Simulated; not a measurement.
# Real and imaginary parts of ε for LiH

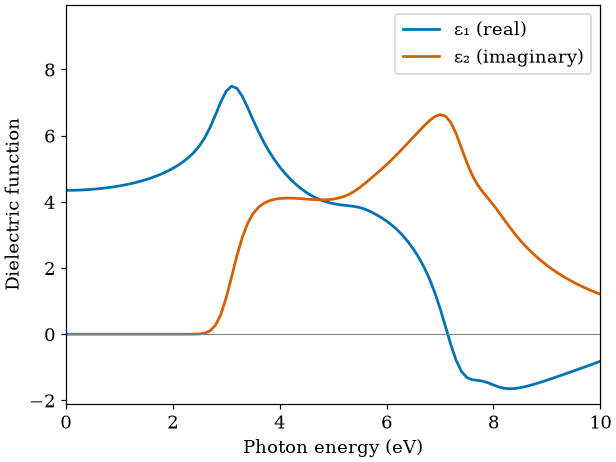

LiH in the cubic space group Fm3̄m, a = 4.074 Å. The program computed the response with PBE, from independent transitions between the bands, on a mesh of 10 × 10 × 10 k-points, with Gaussian lines of 0.47 eV full width.

With the ions held still, the dielectric constant at zero frequency is 4.35; its root, 2.09, is the refractive index between the lattice vibrations and the gap. ε₂ is largest at 7.0 eV, where it reaches 6.64. ε₁ turns negative at 7.1 eV. The smallest vertical gap on the mesh is 3.02 eV.

Weak waves in the curves can still stem from the k-mesh. Excitons are missing, so measured absorption is stronger near its onset. Local fields are left out too. Since PBE tends to underestimate gaps, a measured spectrum probably starts at higher energy, and what the run absorbs below the true gap is an error of the functional.

Run time: 0.61 s on 16 threads of Arm Neoverse V2, shared host (SCF and optical response, PBE, LiH, 2 atoms, k-mesh 9×9×9, cutoff 420 eV, dense mesh 10×10×10).
